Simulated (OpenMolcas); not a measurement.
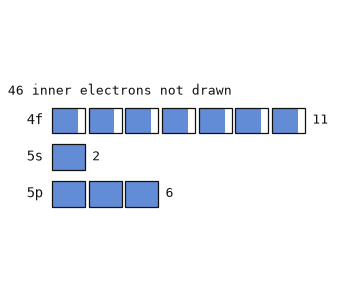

The outer shells of the leading configuration of the lowest level: a box for each of the 2l + 1 orbitals, shaded by the share of the shell that is filled, with the electron count at the right.

## Er³⁺: multiconfigurational calculation (part 1 of 2)

Er³⁺. Computed at this level: state-averaged CASSCF, active space 11 electrons in the shell 4f, basis ANO-RCC-VDZ, DKH2 scalar Hamiltonian, spin-orbit coupling by RASSI with atomic mean-field integrals (OpenMolcas).

**Output (extracts)**
```
--- SEWARD ---
Basis set label: ER.ANO-RCC...7S6P4D2F.

      Electronic valence basis set:
      ------------------
      Associated Effective Charge  68.000000 au
      Associated Actual Charge     68.000000 au
      Nuclear Model: Point charge

      Shell  nPrim  nBasis  Cartesian Spherical Contaminant
         s      25       7        X
         p      22       6        X
         d      15       4                 X
         f      11       2                 X
                  Relativistic Douglas-Kroll-Hess integrals:
                    - DKH order of Hamiltonian: 2
                    - DKH order of Properties : 0
                  Atomic mean-field integrals
--- RASSCF ---
Wave function specifications:
      -----------------------------

      Number of closed shell electrons          54
      Number of electrons in active shells      11
      Max number of holes in RAS1 space          0
      Max nr of electrons in RAS3 space          0
      Number of inactive orbitals               27
      Number of active orbitals                  7
      Number of secondary orbitals              25
      Spin quantum number                      1.5
      State symmetry                             2
Orbital specifications:
      -----------------------

      Symmetry species                           1   2
                                                ag  au
      Frozen orbitals                            0   0
      Inactive orbitals                         15  12
      Active orbitals                            0   7
      RAS1 orbitals                              0   0
      RAS2 orbitals                              0   7
      RAS3 orbitals                              0   0
      Secondary orbitals                        12  13
      Deleted orbitals                           0   0
      Number of basis functions                 27  32
      Number of CSFs                            35
      Number of root(s) required                35
      Iter CI   SX   CI       RASSCF       Energy    max ROT     max BLB   max BLB  Level Ln srch  Step   QN
          iter iter root      energy       change     param      element    value   shift minimum  type update
 Nr of preliminary CI iterations:   1
      Total energies have been shifted. Add               -13000.00 au
        1   1    6    0   -72.71178738    0.00E+00  -6.54E-02   17  30 2  3.65E-01*  0.00   0.00    SX    NO
        2   1    7    0   -72.74469723   -3.29E-02* -7.25E-02   15  28 2 -3.64E-01*  0.00   0.00    SX    NO
        3   1    6    0   -72.72447845    2.02E-02* -7.32E-02   13  26 2  4.08E-01*  0.00   0.00    SX    NO
        4   1    6    0   -72.73100295   -6.52E-03*  7.53E-02   15  28 2 -3.80E-01*  0.00   0.00    SX    NO
        5   1    6    0   -72.71057875    2.04E-02* -4.09E-02   19  32 2  4.29E-01*  0.00   0.49    SX   YES
        6   1    6    0   -72.86327885   -1.53E-01*  2.45E-03   15  28 2 -2.31E-02*  0.00   0.94    QN   YES
        7   1    5    0   -72.86382715   -5.48E-04* -5.29E-04   17  30 2  5.26E-03*  0.00   0.85    QN   YES
        8   1    4    0   -72.86384855   -2.14E-05* -2.94E-05   18  31 2  1.55E-04*  0.00   1.02    QN   YES
        9   1    4    0   -72.86384861   -5.77E-08*  3.49E-06   10  23 2  2.08E-05   0.00   1.10    QN   YES
       10   1    3    0   -72.86384861   -6.08E-10   1.39E-07   15  16 1 -7.66E-07   0.00   1.01    QN   YES
      Convergence after 10 iterations
       11   1    3    0   -72.86384861   -3.46E-11   1.39E-07   15  16 1 -7.69E-08   0.00   1.01    QN   YES
      Natural orbitals and occupation numbers for root  1
      sym 2:   1.081479   1.935239   1.846192   1.973595   1.153864   1.191818   1.817812
      Natural orbitals and occupation numbers for root  2
      sym 2:   1.262400   1.203035   1.795506   1.730422   1.285274   1.806541   1.916823
      Natural orbitals and occupation numbers for root  3
      sym 2:   1.148525   1.760938   1.328680   1.710807   1.267147   1.895787   1.888115
::    RASSCF root number  1 Total energy: -13072.94656060
::    RASSCF root number  2 Total energy: -13072.94656060
::    RASSCF root number  3 Total energy: -13072.94656060
::    RASSCF root number  4 Total energy: -13072.94656060
::    RASSCF root number  5 Total energy: -13072.94656060
::    RASSCF root number  6 Total energy: -13072.94656060
::    RASSCF root number  7 Total energy: -13072.94656060
::    RASSCF root number  8 Total energy: -13072.94656060
::    RASSCF root number  9 Total energy: -13072.94656060
::    RASSCF root number 10 Total energy: -13072.94656060
::    RASSCF root number 11 Total energy: -13072.94656060
::    RASSCF root number 12 Total energy: -13072.94656060
::    RASSCF root number 13 Total energy: -13072.94656060
::    RASSCF root number 14 Total energy: -13072.86384861
::    RASSCF root number 15 Total energy: -13072.86384861
::    RASSCF root number 16 Total energy: -13072.86384861
::    RASSCF root number 17 Total energy: -13072.86384861
::    RASSCF root number 18 Total energy: -13072.86384861
::    RASSCF root number 19 Total energy: -13072.86384861
::    RASSCF root number 20 Total energy: -13072.86384861
::    RASSCF root number 21 Total energy: -13072.86384861
::    RASSCF root number 22 Total energy: -13072.81658462
::    RASSCF root number 23 Total energy: -13072.81658462
::    RASSCF root number 24 Total energy: -13072.81658462
::    RASSCF root number 25 Total energy: -13072.81658462
::    RASSCF root number 26 Total energy: -13072.81658462
::    RASSCF root number 27 Total energy: -13072.81658462
::    RASSCF root number 28 Total energy: -13072.81658462
::    RASSCF root number 29 Total energy: -13072.81658462
::    RASSCF root number 30 Total energy: -13072.81658462
--- RASSCF ---
Wave function specifications:
      -----------------------------

      Number of closed shell electrons          54
      Number of electrons in active shells      11
      Max number of holes in RAS1 space          0
      Max nr of electrons in RAS3 space          0
      Number of inactive orbitals               27
      Number of active orbitals                  7
      Number of secondary orbitals              25
      Spin quantum number                      0.5
      State symmetry                             2
Orbital specifications:
      -----------------------

      Symmetry species                           1   2
                                                ag  au
      Frozen orbitals                            0   0
      Inactive orbitals                         15  12
      Active orbitals                            0   7
      RAS1 orbitals                              0   0
      RAS2 orbitals                              0   7
      RAS3 orbitals                              0   0
      Secondary orbitals                        12  13
      Deleted orbitals                           0   0
      Number of basis functions                 27  32
      Number of CSFs                           112
      Number of root(s) required               112
      Iter CI   SX   CI       RASSCF       Energy    max ROT     max BLB   max BLB  Level Ln srch  Step   QN
          iter iter root      energy       change     param      element    value   shift minimum  type update
 Nr of preliminary CI iterations:   1
      Total energies have been shifted. Add               -13000.00 au
        1   1    2    0   -72.73894241    0.00E+00   2.35E-03   15  28 2 -1.15E-02*  0.00   0.00    SX    NO
        2   1    6    0   -72.73897005   -2.76E-05* -2.01E-03   15  28 2  9.92E-03*  0.00   0.00    SX    NO
        3   1    6    0   -72.73893466    3.54E-05*  2.48E-03   15  28 2 -1.22E-02*  0.00   0.00    SX    NO
        4   1    6    0   -72.73888303    5.16E-05*  2.91E-03   15  28 2  1.44E-02*  0.00   0.00    SX    NO
        5   1    6    0   -72.73881266    7.04E-05*  2.37E-03   15  28 2 -1.69E-02*  0.00   0.46    SX   YES
        6   1    5    0   -72.73900048   -1.88E-04*  7.92E-04   15  28 2  8.55E-03*  0.00   0.66    QN   YES
        7   1    4    0   -72.73906509   -6.46E-05*  6.27E-06   15  28 2  6.50E-05   0.00   1.01    QN   YES
        8   1    2    0   -72.73906509   -3.59E-09  -1.06E-07   12  23 2  7.00E-07   0.00   1.00    QN   YES
      Convergence after  8 iterations
        9   1    2    0   -72.73906509    9.09E-12  -1.06E-07    9  23 2 -1.07E-07   0.00   1.00    QN   YES
      Natural orbitals and occupation numbers for root  1
      sym 2:   1.592074   1.521544   1.570486   1.579516   1.555742   1.597189   1.583449
      Natural orbitals and occupation numbers for root  2
      sym 2:   1.592146   1.534888   1.550953   1.559027   1.585708   1.567410   1.609868
      Natural orbitals and occupation numbers for root  3
      sym 2:   1.606614   1.592661   1.572246   1.549054   1.558332   1.533744   1.587349
::    RASSCF root number  1 Total energy: -13072.86517808
::    RASSCF root number  2 Total energy: -13072.86517808
::    RASSCF root number  3 Total energy: -13072.86517808
::    RASSCF root number  4 Total energy: -13072.86517808
::    RASSCF root number  5 Total energy: -13072.86517808
::    RASSCF root number  6 Total energy: -13072.86517808
::    RASSCF root number  7 Total energy: -13072.86517808
::    RASSCF root number  8 Total energy: -13072.86517808
::    RASSCF root number  9 Total energy: -13072.86517808
::    RASSCF root number 10 Total energy: -13072.86517808
::    RASSCF root number 11 Total energy: -13072.86517808
::    RASSCF root number 12 Total energy: -13072.83825876
::    RASSCF root number 13 Total energy: -13072.83825876
::    RASSCF root number 14 Total energy: -13072.83825876
::    RASSCF root number 15 Total energy: -13072.83825876
::    RASSCF root number 16 Total energy: -13072.83825876
::    RASSCF root number 17 Total energy: -13072.83825876
::    RASSCF root number 18 Total energy: -13072.83825876
::    RASSCF root number 19 Total energy: -13072.83825876
::    RASSCF root number 20 Total energy: -13072.83825876
::    RASSCF root number 21 Total energy: -13072.82384932
::    RASSCF root number 22 Total energy: -13072.82384932
::    RASSCF root number 23 Total energy: -13072.82384932
::    RASSCF root number 24 Total energy: -13072.82384932
::    RASSCF root number 25 Total energy: -13072.82384932
::    RASSCF root number 26 Total energy: -13072.82384932
::    RASSCF root number 27 Total energy: -13072.82384932
::    RASSCF root number 28 Total energy: -13072.82384932
::    RASSCF root number 29 Total energy: -13072.82384932
::    RASSCF root number 30 Total energy: -13072.82384932
```

(Continued in part 2.) Outcome of the run: converged.

Timing: the OpenMolcas run behind this needed 27 s of wall time on one thread of AMD EPYC 9R45 (Zen 5). The command was `OMP_NUM_THREADS=1 MOLCAS_MEM=2252 MOLCAS_PROJECT=a pymolcas a.inp > a.log`. The host was shared with other jobs, which can slow a run.
